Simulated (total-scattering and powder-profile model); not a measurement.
# Pair distribution function of KCrF₃

KCrF₃, monoclinic, space group C2/m (No. 12), with a = 7.977 Å, b = 8.575 Å, c = 5.826 Å and β = 133.1°. Total scattering of neutrons by this structure would give the G(r) below, computed and cut at Q = 35 Å⁻¹.

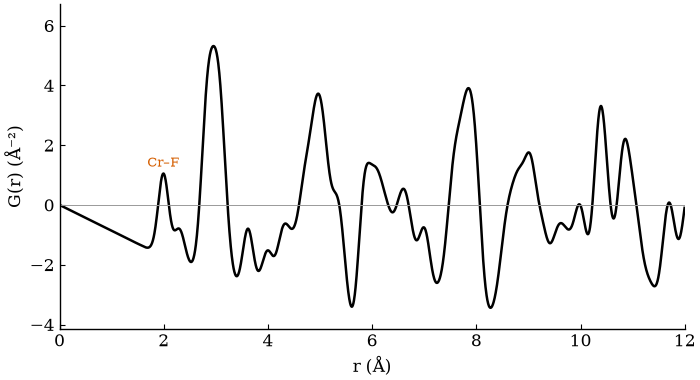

Cr–F pairs make the first peak, at 1.99 Å. In the structure Cr has on average four F neighbours at 1.98 to 2.02 Å. Cr–F pairs at 2.30 Å lie under the same peak or beside it. Next come K–F pairs at 2.79 to 2.92 Å, F–F pairs at 2.82 Å and F–F pairs at 3.02 to 3.08 Å. Below the first distance there are no pairs, so G(r) falls along −4πρ₀r, here with ρ₀ = 0.069 atoms/Å³.
